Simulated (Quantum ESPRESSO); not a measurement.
## BP under uniaxial strain along [110]

How do the gap, the valleys and the masses of BP change under stress along [110]? The cell was relaxed beforehand at this level; its volume lies 0.6 % over that of the starting entry.

Calculated with Quantum ESPRESSO 7.5; DFT PBE, scalar-relativistic, plane waves, GBRV ultrasoft pseudopotentials.

## Step 1: Set-up

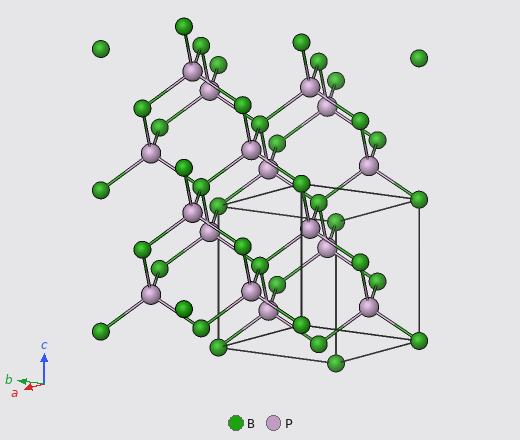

Start, viewed from a free direction; boron green, phosphorus pink. 1×2×2 cells are drawn. This picture shows the conventional cell, with its axes. Bonds to atoms that aren't drawn are left out. Some periodic images of atoms are drawn too.

## Step 2: Ground state

The ground state of the cell from which the strained cells are made.

Input file scf.in:

```
 &control
    calculation='scf',
    prefix='x',
    outdir='./tmp',
    pseudo_dir='./pseudo',
    tprnfor=.true.,
    tstress=.true.,
 /
 &system
    ibrav=0,
    nat=2,
    ntyp=2,
    ecutwfc=40.0,
    ecutrho=240.0,
    occupations='fixed',
    nbnd=6,
 /
 &electrons
    conv_thr=1.0d-12,
    mixing_beta=0.7,
    electron_maxstep=100,
 /
ATOMIC_SPECIES
 B      10.8100  B.upf
 P      30.9738  P.upf
CELL_PARAMETERS angstrom
     0.000000000    2.273318238    2.273318238
     2.273318238    0.000000000    2.273318238
     2.273318238    2.273318238    0.000000000
ATOMIC_POSITIONS crystal
 B      0.000000000   0.000000000   0.000000000
 P      0.750000000   0.750000000   0.750000000
K_POINTS automatic
 8 8 8 0 0 0
```

Started as:

```bash
$ OMP_NUM_THREADS=1 mpirun -n 4 pw.x -nk 4 -in scf.in > scf.out
```

The program printed:

```text
Program PWSCF v.7.5

     This program is part of the open-source Quantum ESPRESSO suite
     for quantum simulation of materials; please cite
         "P. Giannozzi et al., J. Phys.:Condens. Matter 21 395502 (2009);
         "P. Giannozzi et al., J. Phys.:Condens. Matter 29 465901 (2017);
         "P. Giannozzi et al., J. Chem. Phys. 152 154105 (2020);
     in publications or presentations arising from this work. More details at

     Message from routine setup:
[...]
Total force =     0.000000     Total SCF correction =     0.000000

     Computing stress (Cartesian axis) and pressure

          total   stress  (Ry/bohr**3)                   (kbar)     P=        0.02
[...]
-0.00000000   0.00000016  -0.00000000           -0.00        0.02       -0.00
  -0.00000000  -0.00000000   0.00000016           -0.00       -0.00        0.02

     Writing all to output data dir ./tmp/x.save/ :
     XML data file, charge density, pseudopotentials, collected wavefunctions

   JOB DONE.
[key lines of the parts left out:]
!    total energy              =     -21.97334398 Ry
convergence has been achieved in  11 iterations
```

Wall time 1.7 s (4 MPI ranks of Arm Neoverse V2, shared host); peak memory 0.08 GiB; 6.4 s of CPU time.

This step gave:

| Property | Result |
| --- | --- |
| free energy | -298.9626 eV |
| energy per atom | -149.4813 eV |
| volume per atom | 11.75 Å³ |
| pressure | 0.002 GPa |
| gap on the ground-state mesh | 1.289 eV |

At this level the gap is 1.29 eV on the k-mesh of the self-consistent run, which can miss the band edges.

## Step 3: Cell, strain +0 %

The unstrained member of the series.

Changes to scf.in since step 2:

```diff
@@ -14,7 +14,8 @@
     ecutrho=240.0,
-    occupations='fixed',
-    nbnd=6,
+    occupations='smearing',
+    smearing='gaussian',
+    degauss=0.001,
  /
  &electrons
-    conv_thr=1.0d-12,
+    conv_thr=1.0d-10,
     mixing_beta=0.7,
```

The program printed:

```text
[banner, memory and clock lines left out]
Program PWSCF v.7.5

     Message from routine setup:
     using ibrav=0 with symmetry is DISCOURAGED, use correct ibrav instead

     G-vector sticks info

     bravais-lattice index     =            0
     lattice parameter (alat)  =       6.0754  a.u.
     unit-cell volume          =     158.5650 (a.u.)^3
     number of atoms/cell      =            2
     number of atomic types    =            2
[...]
Total force =     0.000000     Total SCF correction =     0.000000

     Computing stress (Cartesian axis) and pressure

          total   stress  (Ry/bohr**3)                   (kbar)     P=        0.03
   0.00000018   0.00000000   0.00000000            0.03        0.00        0.00
   0.00000000   0.00000018   0.00000000            0.00        0.03        0.00
   0.00000000   0.00000000   0.00000018            0.00        0.00        0.03

     XML data file, charge density, pseudopotentials, collected wavefunctions
[key lines of the parts left out:]
!    total energy              =     -21.97334398 Ry
the Fermi energy is    10.0515 ev
convergence has been achieved in   8 iterations
```

Elapsed: 1.6 s, on 4 MPI ranks; peak memory 0.08 GiB; 6 s of CPU time.

The pressure is 0.00 GPa.

The run ends at a pressure of 0.00 GPa.

## Step 4: Band edges, strain +0 %

The curvature is taken from levels at small steps around each extremum, in 13 directions and at two step lengths.

Input file bands.in:

```
 &control
  verbosity = 'high'
    calculation='bands',
    prefix='x',
    outdir='./tmp',
    pseudo_dir='./pseudo',
 /
 &system
  nbnd = 12
    ibrav=0,
    nat=2,
    ntyp=2,
    ecutwfc=40.0,
    ecutrho=240.0,
    occupations='smearing',
    smearing='gaussian',
    degauss=0.001,
 /
 &electrons
  diago_full_acc = .true.
  diago_thr_init = 1.0d-9
    conv_thr=1.0d-10,
    mixing_beta=0.7,
    electron_maxstep=100,
 /
ATOMIC_SPECIES
 B      10.8100  B.upf
 P      30.9738  P.upf
CELL_PARAMETERS angstrom
     0.000000000    2.273318238    2.273318238
     2.273318238    0.000000000    2.273318238
     2.273318238    2.273318238    0.000000000
ATOMIC_POSITIONS crystal
 B      0.000000000   0.000000000   0.000000000
 P      0.750000000   0.750000000   0.750000000
K_POINTS crystal
 106
   0.000000000  0.412877236  0.412877236 1
   0.000000000  0.427349629  0.427349629 1
   0.014472393  0.412877236  0.427349629 1
   0.014472393  0.427349629  0.412877236 1
   0.010233528  0.423110763  0.433344291 1
  -0.010233528  0.423110763  0.412877236 1
   0.010233528  0.433344291  0.423110763 1
  -0.010233528  0.412877236  0.423110763 1
      [... 98 more points cut here ...]
```

Started as:

```bash
$ OMP_NUM_THREADS=1 mpirun -n 4 pw.x -nk 4 -in bands.in > bands.out
```

The program printed:

```text
[banner, memory and clock lines left out]
Program PWSCF v.7.5

     Atomic positions and unit cell read from directory:
     ./tmp/x.save/

     Message from routine setup:
     using ibrav=0 with symmetry is DISCOURAGED, use correct ibrav instead

     G-vector sticks info

     bravais-lattice index     =            0
     lattice parameter (alat)  =       6.0754  a.u.
     unit-cell volume          =     158.5650 (a.u.)^3
     number of atoms/cell      =            2
     number of atomic types    =            2
     number of electrons       =         8.00
[...]
23.9540  25.1181  27.3890  27.6055

          k = 0.5839 0.0205-0.0000 (   676 PWs)   bands (ev):

    -2.4355   1.7942   5.2015   5.2094  10.4207  11.3999  20.2531  20.2963
    23.7992  24.9329  27.1783  27.8767

          k = 0.5839 0.0000 0.0205 (   676 PWs)   bands (ev):

    -2.4355   1.7942   5.2015   5.2094  10.4207  11.3999  20.2531  20.2963
    23.7992  24.9329  27.1783  27.8767

     [... levels at further points cut ...]
          k = 0.0089-0.0089-0.0089 (   658 PWs)   bands (ev):

    -6.2603   9.1120   9.1327   9.1327  12.5462  12.5462  12.5509  16.4484
    20.6373  21.1367  21.1367  24.7867

     XML data file, pseudopotentials, collected wavefunctions
```

Elapsed: 5 s, on 4 MPI ranks; peak memory 0.08 GiB; 20 s of CPU time.

Principal masses from central differences at 0.008 and 0.03 1/Å; none where several bands meet, where no mass tensor could be fitted or where the gap at the point is too small for a parabola; 0.04 and 0.08 1/Å away from Γ, extrapolated to zero step, since the plane-wave count jumps with k. Band extrema:

```csv
band,point,k1,k2,k3,valleys in the zone,degeneracy,E - E_VBM (eV),direct gap there (eV),m1 (m_e),m2 (m_e),m3 (m_e),DOS mass of one valley (m_e),conductivity mass (m_e),non-parabolicity (1/eV)
conduction,Γ-X,0,0.4129,0.4129,6,1,1.256,5.175,0.227,0.227,1.27,0.403,0.312,-
valence,Γ,0,0,0,1,3,0,3.401,-,-,-,-,-,-
```

The gap is 1.256 eV. Spin–orbit coupling, left out, would remix the top valence bands.

## Step 5: Cell, strain -0.5 %

The strain along the axis is imposed. The two axes across it are adjusted in a few runs until their stresses vanish, with the ions relaxed where symmetry leaves them free; the last run is shown.

The cell differs from the one that the last finished run ended in (c 3.215 → 3.199 Å; other edges change by under 0.2 %).

Input file relax.in:

```
 &control
    calculation='relax',
    prefix='x',
    outdir='./tmp',
    pseudo_dir='./pseudo',
    tprnfor=.true.,
    tstress=.true.,
    forc_conv_thr=1.5d-04,
    etot_conv_thr=1.0d-06,
    nstep=40,
 /
 &system
    ibrav=0,
    nat=2,
    ntyp=2,
    ecutwfc=40.0,
    ecutrho=240.0,
    occupations='smearing',
    smearing='gaussian',
    degauss=0.001,
 /
 &electrons
    conv_thr=1.0d-10,
    mixing_beta=0.7,
    electron_maxstep=100,
 /
 &ions
 /
ATOMIC_SPECIES
 B      10.8100  B.upf
 P      30.9738  P.upf
CELL_PARAMETERS angstrom
    -0.005779476    2.267731123    2.275732318
     2.267731123   -0.005779476    2.275732318
     2.261951647    2.261951647    0.000000000
ATOMIC_POSITIONS crystal
 B      0.000000000   0.000000000   0.000000000
 P      0.750000000   0.750000000   0.750000000
K_POINTS automatic
 8 8 8 0 0 0
```

Started as:

```bash
$ OMP_NUM_THREADS=1 mpirun -n 4 pw.x -nk 4 -in relax.in > relax.out
```

The program printed:

```text
[banner, memory and clock lines left out]
Program PWSCF v.7.5

     Message from routine setup:
     using ibrav=0 with symmetry is DISCOURAGED, use correct ibrav instead

     G-vector sticks info

     bravais-lattice index     =            0
     lattice parameter (alat)  =       6.0712  a.u.
     unit-cell volume          =     157.9531 (a.u.)^3
     number of atoms/cell      =            2
     number of atomic types    =            2
[...]
bfgs converged in   3 scf cycles and   2 bfgs steps
     (criteria: energy <  1.0E-06 Ry, force <  1.5E-04 Ry/Bohr)

     End of BFGS Geometry Optimization

     Final energy             =     -21.9732916430 Ry

     File ./tmp/x.bfgs deleted, as requested
Begin final coordinates

ATOMIC_POSITIONS (crystal)
B                0.0002104636        0.0002104636       -0.0002104636
P                0.7497895364        0.7497895364        0.7502104636
End final coordinates

     XML data file, charge density, pseudopotentials, collected wavefunctions
[key lines of the parts left out:]
!    total energy              =     -21.97329164 Ry
the Fermi energy is    10.1311 ev
convergence has been achieved in   4 iterations
```

Elapsed: 4.7 s, on 4 MPI ranks; peak memory 0.16 GiB.

Hardly anything moved in the relaxation; the energy changed by under 0.2 meV an atom.

With a free strain of +0.01 % and +0.11 %, built into this cell, the stress on the free axes is gone.

## Step 6: Band edges, strain -0.5 %

Input file bands.in:

```
 &control
  verbosity = 'high'
    calculation='bands',
    prefix='x',
    outdir='./tmp',
    pseudo_dir='./pseudo',
 /
 &system
  nbnd = 12
    ibrav=0,
    nat=2,
    ntyp=2,
    ecutwfc=40.0,
    ecutrho=240.0,
    occupations='smearing',
    smearing='gaussian',
    degauss=0.001,
 /
 &electrons
  diago_full_acc = .true.
  diago_thr_init = 1.0d-9
    conv_thr=1.0d-10,
    mixing_beta=0.7,
    electron_maxstep=100,
 /
 ATOMIC_SPECIES
 B      10.8100  B.upf
 P      30.9738  P.upf
CELL_PARAMETERS angstrom
    -0.005779476    2.267731123    2.275732318
     2.267731123   -0.005779476    2.275732318
     2.261951647    2.261951647    0.000000000
ATOMIC_POSITIONS crystal
 B      0.000210464   0.000210464  -0.000210464
 P      0.749789536   0.749789536   0.750210464
K_POINTS crystal
 159
   0.000214006  0.415085350  0.415299356 1
   0.000177213  0.429522174  0.429699387 1
   0.014650831  0.415048556  0.429699387 1
   0.014701768  0.429573112  0.415299356 1
   0.010396366  0.425267710  0.435664075 1
  -0.010020388  0.425319743  0.415299356 1
   0.010432384  0.435538121  0.425481715 1
  -0.010056406  0.415049332  0.425481715 1
      [... 151 more points cut here ...]
```

Started as:

```bash
$ OMP_NUM_THREADS=1 mpirun -n 4 pw.x -nk 4 -in bands.in > bands.out
```

The program printed:

```text
[banner, memory and clock lines left out]
Program PWSCF v.7.5

     Atomic positions and unit cell read from directory:
     ./tmp/x.save/

     Message from routine setup:
     using ibrav=0 with symmetry is DISCOURAGED, use correct ibrav instead

     G-vector sticks info

     bravais-lattice index     =            0
     lattice parameter (alat)  =       6.0712  a.u.
     unit-cell volume          =     157.9531 (a.u.)^3
     number of atoms/cell      =            2
     number of atomic types    =            2
     number of electrons       =         8.00
[...]
24.0854  25.2127  27.5036  27.6203

          k = 0.5881 0.0223-0.0000 (   676 PWs)   bands (ev):

    -2.3581   1.7991   5.2183   5.2313  10.4527  11.4110  20.3714  20.4032
    23.9395  25.0345  27.3319  27.9275

          k = 0.5881 0.0018 0.0205 (   676 PWs)   bands (ev):

    -2.3592   1.8007   5.2192   5.2289  10.4528  11.4120  20.3294  20.4607
    23.9328  25.0293  27.2958  27.9377

     [... levels at further points cut ...]
          k = 0.0089-0.0089-0.0089 (   652 PWs)   bands (ev):

    -6.2424   9.1474   9.1684   9.2183  12.5589  12.6184  12.6401  16.5602
    20.7159  21.1541  21.2457  24.7957

     XML data file, pseudopotentials, collected wavefunctions
```

Wall time 7.1 s (4 MPI ranks); peak memory 0.16 GiB; 28 s of CPU time.

Principal masses from central differences at 0.008 and 0.03 1/Å; none where several bands meet, where no mass tensor could be fitted or where the gap at the point is too small for a parabola; 0.04 and 0.08 1/Å away from Γ, extrapolated to zero step, since the plane-wave count jumps with k. Band extrema:

```csv
band,point,k1,k2,k3,valleys in the zone,degeneracy,E - E_VBM (eV),direct gap there (eV),m1 (m_e),m2 (m_e),m3 (m_e),DOS mass of one valley (m_e),conductivity mass (m_e),non-parabolicity (1/eV)
conduction,Γ-X,2.00e-4,0.4151,0.4153,4,1,1.202,5.185,0.226,0.227,1.28,0.403,0.312,-
conduction,Γ-X,0.4163,0.4163,0,2,1,1.244,5.158,0.21,0.247,1.32,0.409,0.313,-
valence,Γ,0,0,0,1,1,0,3.325,0.155,0.26,2.47,0.464,0.281,-
```

The gap is 1.202 eV, -53 meV against the first member of the series.

## Step 7: Cell, strain +0.5 %

The cell differs from the one that the last finished run ended in (c 3.199 → 3.231 Å, α 60.1 → 59.9°, β 60.1 → 59.9°; other edges change by under 0.2 %).

Changes to relax.in since step 5:

```diff
@@ -32,5 +32,5 @@
 CELL_PARAMETERS angstrom
-    -0.005779476    2.267731123    2.275732318
-     2.267731123   -0.005779476    2.275732318
-     2.261951647    2.261951647    0.000000000
+     0.005779476    2.278905353    2.270904158
+     2.278905353    0.005779476    2.270904158
+     2.284684829    2.284684829    0.000000000
 ATOMIC_POSITIONS crystal
```

Started as:

```bash
$ OMP_NUM_THREADS=1 mpirun -n 4 pw.x -nk 4 -in relax.in > relax.out
```

The program printed:

```text
[banner, memory and clock lines left out]
Program PWSCF v.7.5

     Message from routine setup:
     using ibrav=0 with symmetry is DISCOURAGED, use correct ibrav instead

     G-vector sticks info

     bravais-lattice index     =            0
     lattice parameter (alat)  =       6.0796  a.u.
     unit-cell volume          =     159.1751 (a.u.)^3
     number of atoms/cell      =            2
     number of atomic types    =            2
[...]
bfgs converged in   3 scf cycles and   2 bfgs steps
     (criteria: energy <  1.0E-06 Ry, force <  1.5E-04 Ry/Bohr)

     End of BFGS Geometry Optimization

     Final energy             =     -21.9732938100 Ry

     File ./tmp/x.bfgs deleted, as requested
Begin final coordinates

ATOMIC_POSITIONS (crystal)
B               -0.0002031111       -0.0002031111        0.0002031111
P                0.7502031111        0.7502031111        0.7497968889
End final coordinates

     XML data file, charge density, pseudopotentials, collected wavefunctions
[key lines of the parts left out:]
!    total energy              =     -21.97329381 Ry
the Fermi energy is    10.0138 ev
convergence has been achieved in   4 iterations
```

Elapsed: 4.7 s, on 4 MPI ranks; peak memory 0.16 GiB; 19 s of CPU time.

Hardly anything moved in the relaxation; the energy changed by under 0.2 meV an atom.

With a free strain of -0.01 % and -0.11 %, built into this cell, the stress on the free axes is gone.

## Step 8: Band edges, strain +0.5 %

Input file bands.in:

```
 &control
  verbosity = 'high'
    calculation='bands',
    prefix='x',
    outdir='./tmp',
    pseudo_dir='./pseudo',
 /
 &system
  nbnd = 12
    ibrav=0,
    nat=2,
    ntyp=2,
    ecutwfc=40.0,
    ecutrho=240.0,
    occupations='smearing',
    smearing='gaussian',
    degauss=0.001,
 /
 &electrons
  diago_full_acc = .true.
  diago_thr_init = 1.0d-9
    conv_thr=1.0d-10,
    mixing_beta=0.7,
    electron_maxstep=100,
 /
 ATOMIC_SPECIES
 B      10.8100  B.upf
 P      30.9738  P.upf
CELL_PARAMETERS angstrom
     0.005779476    2.278905353    2.270904158
     2.278905353    0.005779476    2.270904158
     2.284684829    2.284684829    0.000000000
ATOMIC_POSITIONS crystal
 B     -0.000203111  -0.000203111   0.000203111
 P      0.750203111   0.750203111   0.749796889
K_POINTS crystal
 159
  -0.000216394  0.414650743  0.414434349 1
  -0.000179600  0.429158705  0.428979105 1
   0.014291568  0.414687536  0.428979105 1
   0.014240631  0.429107768  0.414434349 1
   0.010068302  0.424935438  0.435003740 1
  -0.010449055  0.424883405  0.414434349 1
   0.010032283  0.435132082  0.424719045 1
  -0.010413037  0.414686761  0.424719045 1
      [... 151 more points cut here ...]
```

Started as:

```bash
$ OMP_NUM_THREADS=1 mpirun -n 4 pw.x -nk 4 -in bands.in > bands.out
```

The program printed:

```text
[banner, memory and clock lines left out]
Program PWSCF v.7.5

     Atomic positions and unit cell read from directory:
     ./tmp/x.save/

     Message from routine setup:
     using ibrav=0 with symmetry is DISCOURAGED, use correct ibrav instead

     G-vector sticks info

     bravais-lattice index     =            0
     lattice parameter (alat)  =       6.0796  a.u.
     unit-cell volume          =     159.1751 (a.u.)^3
     number of atoms/cell      =            2
     number of atomic types    =            2
     number of electrons       =         8.00
[...]
23.8573  25.0756  27.2474  27.4500

          k = 0.5854 0.0187-0.0000 (   678 PWs)   bands (ev):

    -2.4483   1.7081   5.1669   5.1754  10.3894  11.3474  20.1715  20.2867
    23.6962  24.8871  27.0201  27.7633

          k = 0.5854-0.0018 0.0205 (   679 PWs)   bands (ev):

    -2.4472   1.7065   5.1658   5.1778  10.3893  11.3464  20.1974  20.2452
    23.7044  24.8911  27.0612  27.7162

     [... levels at further points cut ...]
          k = 0.0089-0.0089-0.0089 (   674 PWs)   bands (ev):

    -6.2780   9.0496   9.0722   9.1004  12.4539  12.4757  12.5402  16.3397
    20.5603  21.0297  21.1188  24.6942

     XML data file, pseudopotentials, collected wavefunctions
```

The job ended after 7.1 s (4 MPI ranks; peak memory 0.16 GiB).

Principal masses from central differences at 0.008 and 0.03 1/Å; none where several bands meet, where no mass tensor could be fitted or where the gap at the point is too small for a parabola; 0.04 and 0.08 1/Å away from Γ, extrapolated to zero step, since the plane-wave count jumps with k; none for the valence maximum, since another band lies close below it and the curvature changes within a few kT or between the two step lengths. Band extrema:

```csv
band,point,k1,k2,k3,valleys in the zone,degeneracy,E - E_VBM (eV),direct gap there (eV),m1 (m_e),m2 (m_e),m3 (m_e),DOS mass of one valley (m_e),conductivity mass (m_e),non-parabolicity (1/eV)
conduction,Γ-X,-2.00e-4,0.4147,0.4144,4,1,1.254,5.173,0.227,0.227,1.28,0.404,0.313,-
conduction,Γ-X,0.4149,0.4149,0,2,1,1.207,5.125,0.211,0.246,1.28,0.405,0.313,-
valence,Γ,0,0,0,1,1,0,3.338,-,-,-,-,-,-
```

The gap is 1.207 eV, -49 meV against the first member of the series.

[end of part 1 of 3]

[Launcher and loader lines and one remark on files are left out of these logs.]

[Logs are printed without paths, hosts, clocks, repeated set-up lines and the standing remarks that a program may print on its own settings, such as how far it seeks lower states.]

[Hosts, paths, dates, database ids (printed as entryN), source tags and the programs' standing remarks are cut or masked in the printed files.]
